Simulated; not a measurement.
# Phonon dispersion of NaH

NaH, cubic, space group Fm3̄m (No. 225), a = 4.832 Å. The phonons were computed with PBE by linear response on a 4 × 4 × 4 mesh of wavevectors, at the computed lattice constants. The density of states is smoothed a little.

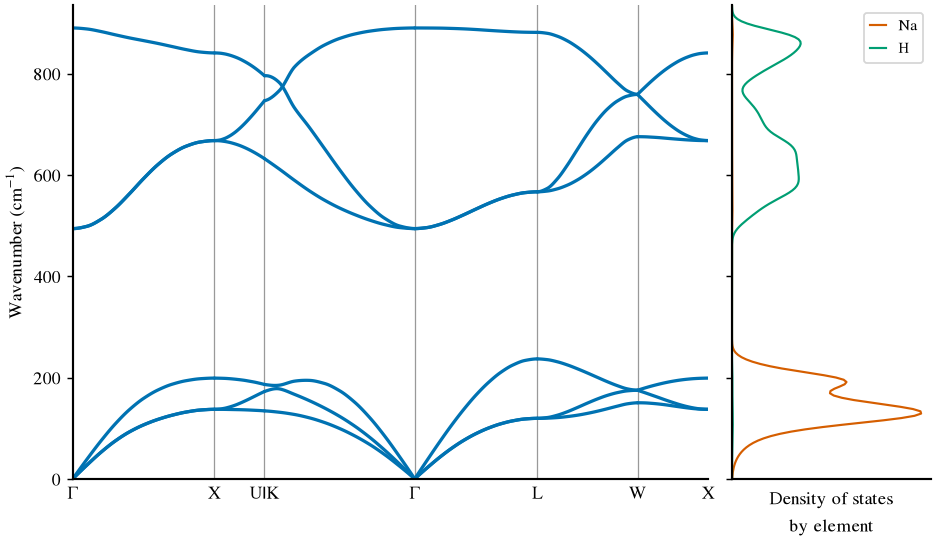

With two atoms in the primitive cell there are six branches, three of them acoustic. Between 237 and 494 cm⁻¹ there are no modes; this gap parts the acoustic from the optical branches. Na has most of the kinetic energy under the gap (nearly 100 %), H over it (nearly 100 %). Half of the modes lie below 237 cm⁻¹, and the density of states is highest near 129 cm⁻¹. The slopes of the acoustic branches next to Γ give speeds of sound towards X of 3.9 km/s for the two transverse waves and 5.6 km/s for the longitudinal one. At 300 K the thermal energy kT corresponds to 209 cm⁻¹; the harmonic heat capacity then reaches 69 % of the classical 3R per mole of atoms. Close to Γ the long-range electric field of the longitudinal optical vibrations matters: towards X the highest mode starts at 890 cm⁻¹, while without that field no zone-centre mode would lie above 494 cm⁻¹.

Cost of the run (DFPT phonons, PBE, NaH, 2 atoms, k-mesh 8×8×8, cutoff 420 eV, q-mesh 4×4×4): 20 s of wall time on 4 threads of Arm Neoverse V1, shared host.
